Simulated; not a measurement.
# Th vacancy in ThGeO₄: how the atoms around it move

A Th vacancy in ThGeO₄, a crystal with space group I4₁/amd: neutral, in a supercell of 47 atoms whose total spin moment was set to 2 μB. The atoms were relaxed with PBEsol.

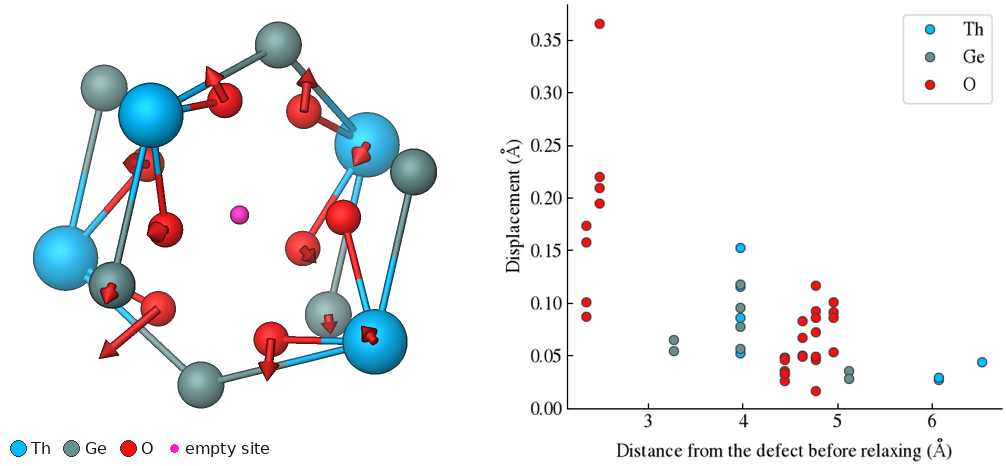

Left: the surroundings of the defect before relaxing, with arrows 4 times as long as the displacements. Right: how far each atom moves.

The nearest neighbours of the empty site are eight O. Their distance from it grows from 2.41 to 2.59 Å on average. The largest displacement is 0.37 Å; beyond 4.9 Å, half the shortest distance between a defect and its periodic image, no atom moves by more than 0.11 Å.

The run (relaxation of atoms, PBEsol, spin-polarised, Th7Ge8O32, 47 atoms, k-mesh 1×1×1, cutoff 420 eV) took 7.3 min on 4 threads of Arm Neoverse V1, shared host.
